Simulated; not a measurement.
# How the lattice of CdS takes up heat

Greenockite (CdS), hexagonal, space group P6₃mc (No. 186), a = 4.074 Å and c = 6.638 Å. The phonons behind the curve were computed with LDA by finite displacements in a 3 × 3 × 2 supercell (a plane-wave cutoff of 420 eV and 6 × 6 × 4 k-points for the unit cell), at the computed lattice constants.

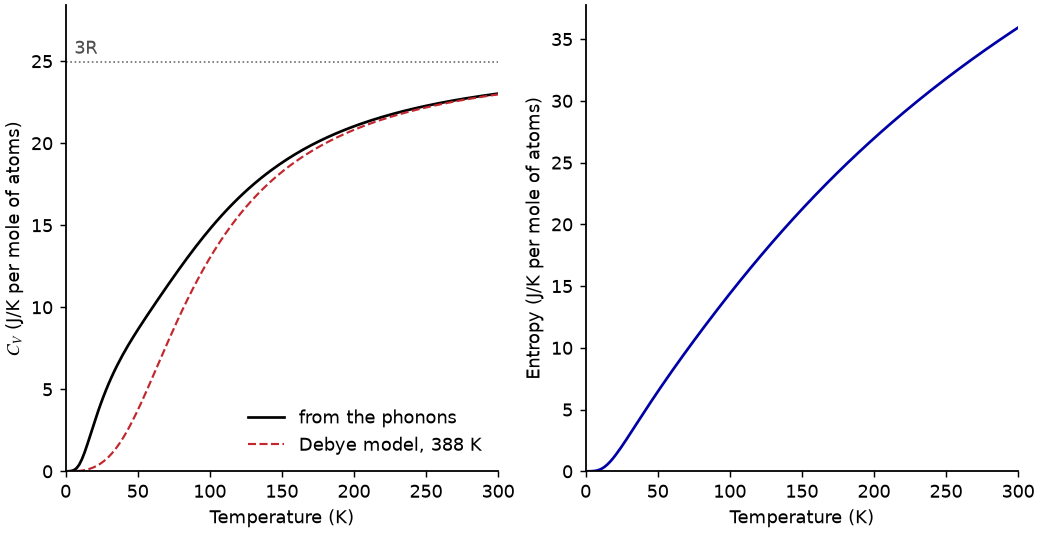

At 300 K the heat capacity is 23.0 J/K per mole of atoms, 92 % of the classical 3R = 24.9. Half of 3R is reached at 80 K and 90 % at 260 K. The highest phonon frequency is 309 cm⁻¹, which corresponds to 445 K: far below that temperature the stiffest modes are hardly excited. The dashed line is a Debye model with 388 K, taken from the second moment of the spectrum. It departs most near 41 K, where it is 5.1 J/K lower than the sum over the computed modes. The vibrational entropy at 300 K is 35.9 J/K per mole of atoms. The calculation is harmonic and at constant volume, so a measured heat capacity at constant pressure lies somewhat higher at high temperature.

Measured cost: 5.8 min on 1 × NVIDIA GB200 with 18 threads of Arm Neoverse V2, shared host (finite-displacement phonons and thermal conductivity, LDA, CdS, 4 atoms in the unit cell, k-mesh 6×6×4, cutoff 420 eV, supercell 3×3×2, third-order supercell 3×3×2, dense mesh 15×15×7).
